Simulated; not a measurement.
# Cu: how the functional changes the phonons

Copper (Cu, space group Fm3̄m, No. 225). Each set was computed at the lattice constants that its functional gives at zero pressure. Both runs share their settings: phonons by linear response on a 4 × 4 × 4 mesh of wavevectors (a plane-wave cutoff of 420 eV and 24 × 24 × 24 k-points).

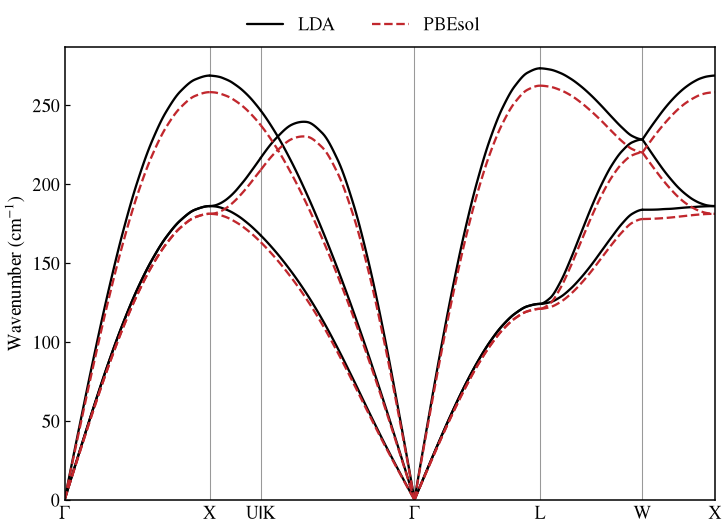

| functional | lattice constants | highest frequency on the path |
| --- | --- | --- |
| LDA | a = 3.519 Å | 273 cm⁻¹ |
| PBEsol | a = 3.564 Å | 262 cm⁻¹ |

LDA has the smaller cell and the higher top frequency, PBEsol the larger cell and the lower: 3.9 % more volume goes with a top frequency 4.0 % lower. At X the lowest branch lies at 186 cm⁻¹ (LDA) and 181 cm⁻¹ (PBEsol).

Wall times of the underlying runs (DFPT phonons, Cu, 1 atom, k-mesh 24×24×24, cutoff 420 eV, q-mesh 4×4×4), on shared hosts:

| level | hardware | wall time |
| --- | --- | --- |
| LDA | 4 threads of Arm Neoverse V2 | 4.4 min |
| PBEsol | 4 threads of Arm Neoverse V1 | 5.7 min |
